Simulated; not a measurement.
# Ta₂N: what Al Kα photoemission sees of the valence band

Ta₂N in the trigonal space group P3̄m1, with a = 3.113 Å and c = 4.870 Å. Computed with RPBE (a plane-wave cutoff of 420 eV and 12 × 12 × 8 k-points); the density of states was taken on 24 × 24 × 14 k-points. Each shell's density of states is weighted with its atomic cross section and its angular factor (unpolarised light, analyser at 60°) and broadened (Gaussian of 0.1 eV, Lorentzian of 0.05 eV).

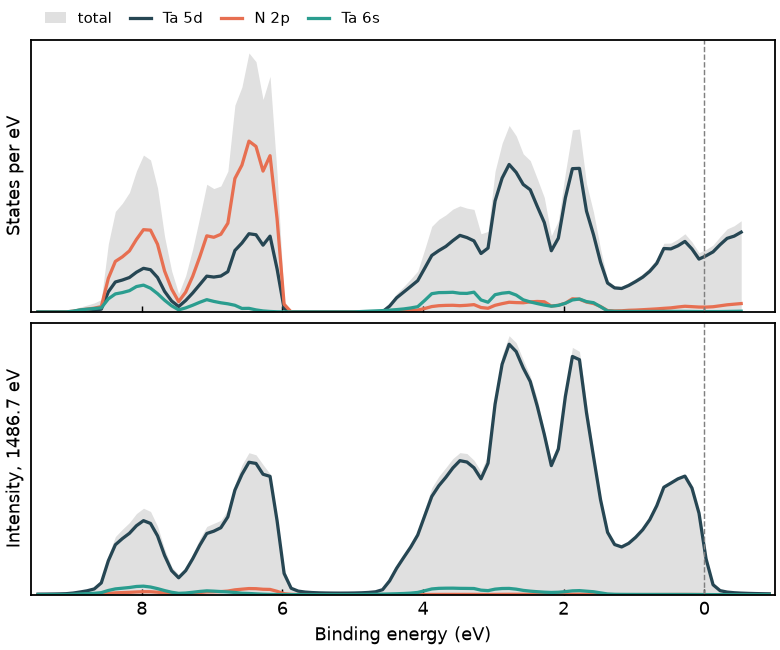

Of the filled states in the plot 57 % are Ta 5d, but they give 95 % of the intensity that these states yield at 1486.7 eV, since their cross section per electron is the larger one. In the plot the spectrum peaks at 0.3 eV (Ta 5d, 99 %), 1.9 eV (Ta 5d, 96 %), 2.8 eV (Ta 5d, 97 %), 3.5 eV (Ta 5d, 94 %), 6.5 eV (Ta 5d, 94 %) and 8.0 eV (Ta 5d, 85 %). Another strong line lies outside the plot: N 2s at 16.7 eV.

The levels are Kohn–Sham ones, so measured peaks can lie elsewhere, and satellites and background are missing. The run has no spin–orbit coupling, which matters for Ta. The structure is taken as given: this run doesn't tell whether it is the form that the compound takes at room conditions.

Run time: 90 s on 2 threads of Arm Neoverse V2, shared host (SCF, bands and DOS, RPBE, spin-polarised, Ta2N, 3 atoms, k-mesh 12×12×8, cutoff 420 eV, dense mesh 24×24×14).
